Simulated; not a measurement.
## BaAlSi: single-point calculation

System: BaAlSi (P-6m2, 3 atoms in the cell).
Method: DFT PBE, scalar-relativistic, plane waves, PAW, no spin polarisation.

The structure derives from a Materials Project entry. Figures and captions count atoms from 1; the log counts them from 0 in places.

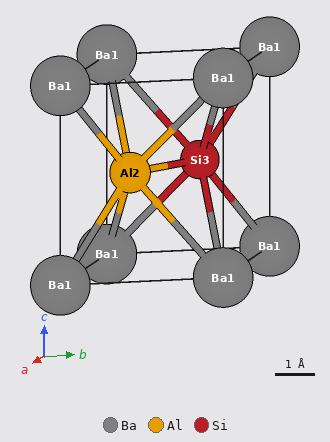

**Figure 1.** The input geometry (ball-and-stick view of the cell of the calculation, seen slightly off an axis; atoms are numbered from 1 in the order of the input).

Input file
```yaml
crystal:
  lattice:
    - [4.307614419, 0.0, 0.0]
    - [-2.1538072095, 3.7305035166, 0.0]
    - [0.0, 0.0, 5.22585497]
  atoms:
    - { symbol: Ba, position: [0.0, 0.0, 0.0] }
    - { symbol: Al, position: [0.66666667, 0.33333333, 0.5] }
    - { symbol: Si, position: [0.33333333, 0.66666667, 0.5] }
basis:
  ecutwfc: 420
  fft_grid_basis: typed
kpoints:
  mp_grid: { grid: [9, 9, 8] }
hamiltonian:
  xc: pbe
scf:
  occupations: { method: gaussian, width: 0.05 }
output:
  forces: true
  stress: true
  eigenvalues: true
  bader: true
  write_density: true
  volumetric_format: npy
  elf: true
```

Launch command:
```bash
dft run input.yaml --threads 1 --pin off --max-ram 2560MiB --backend cpu --events-out ev --progress --plain --runs-dir out
```

What the program printed
```
Engine: dft, x86_64-unknown-linux-gnu
Pseudopotentials: kind: paw
Pseudopotential: Ba, paw, valence charge 10, recommended cutoff 420 eV (normal), Ba.paw
Pseudopotential: Al, paw, valence charge 3, recommended cutoff 420 eV (normal), Al.paw
Pseudopotential: Si, paw, valence charge 4, recommended cutoff 420 eV (normal), Si.paw
Functional definition: PBE
  parameter kappa = 0.804
  parameter beta = 0.06672455060314922
  exchange = pbe_x(kappa = kappa, mu = beta*pi^2/3)
  correlation = pbe_c(beta = beta)
Crystal: 3 atoms, lattice volume = 83.977 Å³
Basis set: ecut = 420 eV, 1607 PW (Γ), exchange–correlation on 60×60×72 points (8 copies of the dense FFT grid, shifted against one another)
Bands: 13, of which v1, the nominal top of the filled ones, is band 9 counted from 1 (8 counted from 0)
Symmetry: 12 space group operations
Space group: P-6m2 (ITA 187), of the structure as read, at distance tolerance 4.4e-5 Å
k-points: 60 of 648 (time reversal used)
Non-local potential: Ba, projectors of the file, l = 0: 3, l = 1: 2, l = 2: 2, l = 3: 2
Non-local potential: Al, projectors of the file, l = 0: 2, l = 1: 2, l = 2: 1
Non-local potential: Si, projectors of the file, l = 0: 2, l = 1: 2, l = 2: 2
PAW form: soft (Blöchl's): semilocal exchange-correlation on the pseudo side does not see the compensation charge
PAW one-centre angular grid: Ba, 194 points (default); XC on 64 Gauss nodes
PAW one-centre angular grid: Al, 110 points (default); XC on 64 Gauss nodes
PAW one-centre angular grid: Si, 110 points (default); XC on 64 Gauss nodes
Initial density: superposition of atomic densities (neutral atoms: chi_scale 0, normalization atom), corrected by the library's trained network
Initial wavefunctions: pseudopotential atomic-orbital guess
Functional: x = pbe(κ = 0.804, μ = 0.2195149727645171), c = pbe(β = 0.06672455060314922)
SCF iter   1: F=—  HF=-7124.051137 eV  |F-HF|=—  |Δ(HF+E_count)|=         —  Δρ=2.87e-3  dr2=2.31e-2  ethr=1.77e-3  ⟨swp⟩=7.4  Hψ=5951  notcnv=0
preconditioner: auto → Resta (q_TF=auto, 2.091 Å⁻¹)  ε∞=3.5  [insulator: Δε(μ)=0.063 eV  Ē_g=9.908 eV  σ=0.050 eV  W_gap=0.61  n_scr=20 (ndim 8)  ℏωp=15.7 eV  f_vac=0.000  D(μ)=0.72/eV (n_scr^D=2)  ε∞_Penn≈3.5]
SCF iter   2: F=—  HF=-7124.045273 eV  |F-HF|=—  |Δ(HF+E_count)|=   5.86e-3  Δρ=1.26e-3  dr2=4.17e-3  ethr=1.36e-4  ⟨swp⟩=2.2  Hψ=1469  notcnv=0  defer=12
SCF iter   3: F=—  HF=-7124.044455 eV  |F-HF|=—  |Δ(HF+E_count)|=   8.18e-4  Δρ=3.47e-4  dr2=1.47e-4  ethr=2.45e-5  ⟨swp⟩=2.1  Hψ=969  notcnv=0  defer=12
SCF iter   4: F=—  HF=-7124.044470 eV  |F-HF|=—  |Δ(HF+E_count)|=   1.54e-5  Δρ=9.69e-5  dr2=2.27e-5  ethr=8.63e-7  ⟨swp⟩=2.0  Hψ=1032  notcnv=0  defer=12
SCF iter   5: F=—  HF=-7124.044453 eV  |F-HF|=—  |Δ(HF+E_count)|=   1.75e-5  Δρ=1.86e-5  dr2=3.12e-7  ethr=1.33e-7  ⟨swp⟩=2.6  Hψ=1120  notcnv=0  defer=13
SCF iter   6: F=-7124.044453 eV  HF=-7124.044453 eV  |F-HF|=6.18e-10  |Δ(HF+E_count)|=   1.82e-7  Δρ=2.73e-6  dr2=7.44e-9  ethr=5.88e-10  ⟨swp⟩=7.1  Hψ=4592  notcnv=0
SCF 1 converged in 6 iterations: F = -7124.044453 eV  dr2 = 7.44e-9
  greatest PAW one-centre occupation: 0.955 electrons in one spin orbital (limit 2), on the Ba atom at site 0 (counted from 0), in its partial waves of l = 0
SCF converged after 6 iterations
Free energy (F): -7124.044453 eV
Harris-Foulkes:  -7124.044453 eV  (|F-HF|=6.18e-10)
Internal energy: -7124.043392 eV  (E = F + TS)
E sigma→0 (E₀):  -7124.043922 eV
Entropy (-TS):   -0.001061 eV (-0.354 meV/atom)
Fermi energy:    7.392923 eV
--- Per-component energies (eV) ---
  E_band       = -40.881869
  E_kinetic    = 229.908546
  E_local      = -316.888787  (includes V_loc(G=0)·N_el)
  E_nonlocal   = 93.214736
  E_hartree    = 102.577025
  E_xc         = -262.224020
  E_vxc        = -210.363332  (∫ρ·V_xc dr)
  E_paw        = -6205.965035  (= ΣΔE_a)
  E_vpaw       = -41.907134  (= ΣTr[D̂ρ^β])
  E_aug_tail   = 0.000003  (compensation charges beyond the density's cutoff)
  E_ewald      = -764.665859
  E_smearing   = -0.001061  (= −TS)
  E_closure    = 0.000000  (closes the sum)
  Σ components = -7124.044453   (vs F -7124.044453, Δ=0.00e0)
--- Forces (eV/Å), atoms counted from 1 ---
  atom   1  Ba     0.00000000     0.00000000     0.00000000
  atom   2  Al    -0.00000000     0.00000000     0.00000000
  atom   3  Si     0.00000000     0.00000000     0.00000000
  max |Σ_I F_I| component: 1.85e-17 eV/Å
--- Stress (GPa, compression-positive) ---
        0.121383       0.000000       0.000000
        0.000000       0.121383       0.000000
        0.000000       0.000000      -0.695971
  P = ⅓ Tr σ = -0.1511 GPa (-1.511 kbar)
--- Band table (eV; the first three rows and the last of 60) ---
  k-point 0: bands = ["-20.3904", "-5.7300", "-5.3961", "-5.3961", "-1.8140", "5.9463", "6.3124", "6.3124", "7.0138", "8.1833", "9.9837", "9.9837", "11.2150"]
  k-point 1: bands = ["-20.3900", "-5.7698", "-5.3949", "-5.3949", "-1.7117", "5.4522", "6.3436", "6.3436", "7.5080", "8.2454", "9.6820", "9.6820", "10.8621"]
  k-point 2: bands = ["-20.3889", "-5.8605", "-5.3922", "-5.3922", "-1.4586", "4.7292", "6.4236", "6.4236", "8.2366", "8.4542", "9.2501", "9.2501", "10.2953"]
  k-point 59: bands = ["-20.3357", "-5.7781", "-5.7760", "-5.6906", "-0.0441", "1.7916", "4.4817", "6.4282", "7.1925", "10.0927", "11.0617", "11.7601", "11.8884"]
--- Bader charges: 3 sites ---
  site symbol  charge [e]  shift [e]
     0     Ba      1.0928     0.0000
     1     Al      1.0441     0.0016
     2     Si     -2.1369     0.0016
  estimated error of the sums over rays = 8.4e-4 e
```

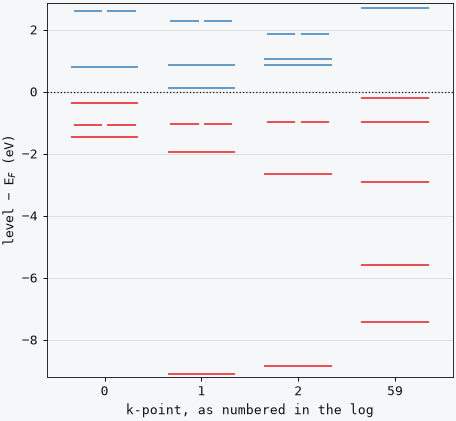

**Figure 2.** Kohn–Sham levels near the Fermi level (dotted) at the few k-points that the log prints; levels within 0.02 eV of each other stand side by side. The system is metallic on the full mesh.

Summary

| quantity | value |
| --- | --- |
| outcome | converged |
| space group (tolerance 0.01 Å) | P-6m2 (187) |
| electrons treated | 17 |
| free energy | −7124.0445 eV |
| Fermi energy | 7.393 eV |
| gap on the k-point mesh | none (metallic) |
| pressure | −0.15 GPa |
| largest force (length of the vector) | under 0.001 eV/Å |
| hardware | 1 thread of Intel Xeon @ 2.50GHz (Skylake/Cascade Lake), 192 GiB of memory available, shared host |
| wall time | 89 s |
| peak memory | 0.54 GiB |
